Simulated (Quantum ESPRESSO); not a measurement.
# Atoms in K₂PtCl₄

K₂PtCl₄ (space group P4/mmm, No. 123), a = 6.992 Å and c = 4.112 Å. Cell and atoms were relaxed with PBE with D3(BJ) dispersion in Quantum ESPRESSO.

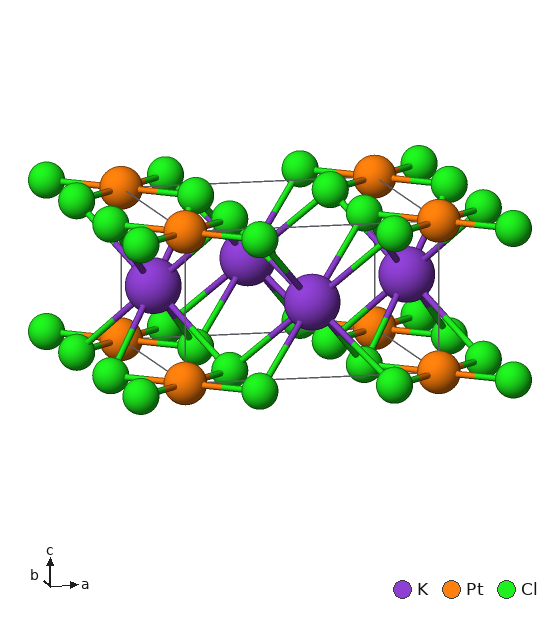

The frame is the conventional cell. Atoms beyond the cell are drawn where they complete the neighbours of those inside.

## Read from the plot

1. How many Cl atoms surround each K, and how are they arranged?
2. By how many Cl atoms is Pt surrounded, and in which shape?

## Answers

1. Eight Cl, at the corners of a distorted cube, 3.22 Å away.
2. Four Cl, in a flat square, 2.32 Å away.

The run (Quantum ESPRESSO's pw.x, cell relaxation, PBE+D3(BJ), K2PtCl4, 7 atoms, k-mesh 4×4×6, cutoff 1142.9 eV) took 11 min on 4 MPI ranks of Arm Neoverse V1, shared host.

[This study's Quantum ESPRESSO runs used version 7.5.]
